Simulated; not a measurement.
# Bands of Sn along high-symmetry lines

Sn, tetragonal, space group I4₁/amd (No. 141); a = 5.839 Å and c = 3.188 Å. The plot shows bands taken from an RPBE calculation by the program (a plane-wave cutoff of 420 eV and 14 × 14 × 14 k-points). Dots are the computed points. Zero is the Fermi level.

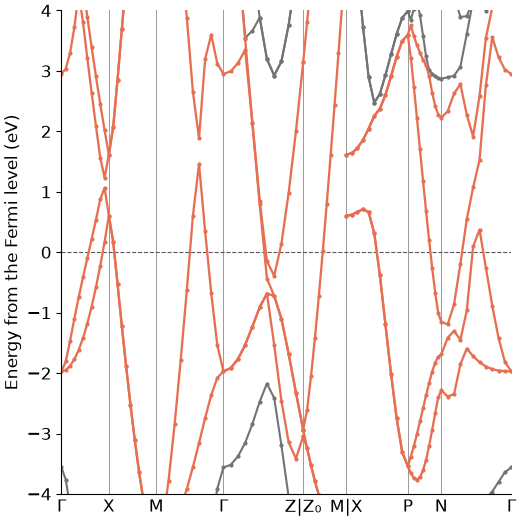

There is no gap: four bands pass through the Fermi level on the path. The lowest of them runs from −4.81 eV at M to 0.71 eV between X and P (about 27 % of the way from X). Another, higher up, runs from −4.81 eV at M to 1.46 eV between Γ and M (about 36 % of the way from Γ). The run leaves out spin–orbit coupling, which for Sn splits and shifts bands noticeably.

The run (SCF, bands and DOS, RPBE, Sn, 2 atoms, k-mesh 14×14×14, cutoff 420 eV, dense mesh 24×24×24) took 9.3 s on 2 threads of AMD EPYC 9R45 (Zen 5), shared host.
